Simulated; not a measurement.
Al₃C (slab)

Input file:

```
crystal:
  lattice:
    - [2.8571514048, 0.0, 0.0]
    - [-1.4285757024, 2.474365699, 0.0]
    - [0.0, 0.0, 21.6016424675]
  atoms:
    - { symbol: Al, position: [0.6666666667, 0.3333333333, 0.1851711047] }
    - { symbol: Al, position: [0.3333333333, 0.6666666667, 0.2916873739] }
    - { symbol: Al, position: [0.0, 0.0, 0.3981939096] }
    - { symbol: C, position: [0.5555555556, -0.5555555556, 0.4796691957], spin: 2.0 }
basis:
  ecutwfc: 420
kpoints:
  mp_grid: { grid: [9, 9, 1] }
hamiltonian:
  xc: pbe
scf:
  occupations: { method: gaussian, width: 0.1 }
output:
  forces: true
  eigenvalues: true
  populations: true
  write_density: true
  write_potential: true
  elf: true
  volumetric_format: npy
magnetization:
  spin_polarized: true
efield:
  axis: 3
  dipole_correction: true
  ramp_width: 0.04
```

Run with:

```sh
dft run input.yaml --threads 1 --pin off --max-ram 3072MiB --backend cpu --events-out ev --progress --plain --runs-dir out
```

Not relaxed (largest force 1.8 eV/Å); the program warned that a starting moment wasn't kept; spin-polarised, but the moments vanished.

These are results of DFT PBE, scalar-relativistic, plane waves, PAW, not measurements.

Question: What can the converged valence pseudo-density and electron localisation function tell about the bonding?

Answer: Al–Al (2.83 Å): the density is about 0.22 e/Å³ at the midpoint; the ELF peaks at about 0.70 between the atoms.

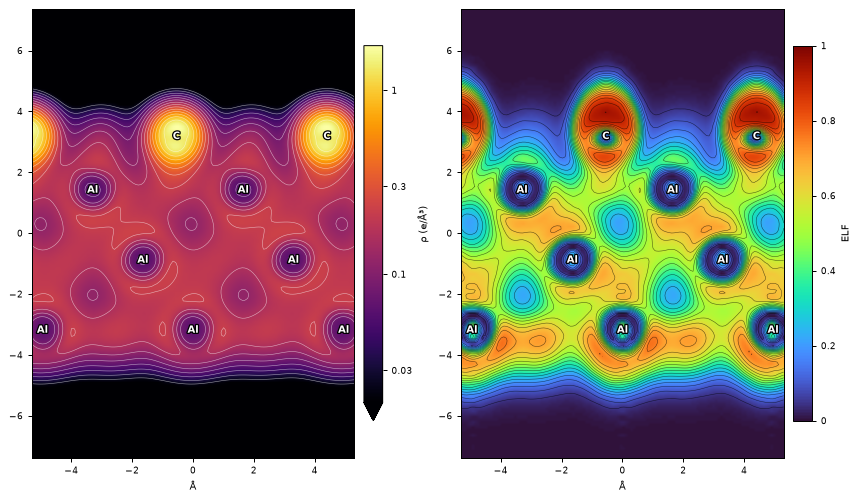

Computed valence pseudo-density and electron localisation function on the (110) plane of the calculation cell, a cut from vacuum to vacuum, in this order. 

Cost: the PBE single point behind this (4 atoms in its input) took 26 s of wall time on one thread of Intel Xeon Platinum 8259CL (Skylake/Cascade Lake), with a peak memory of 0.45 GiB. The host was shared, and the program was a development build.
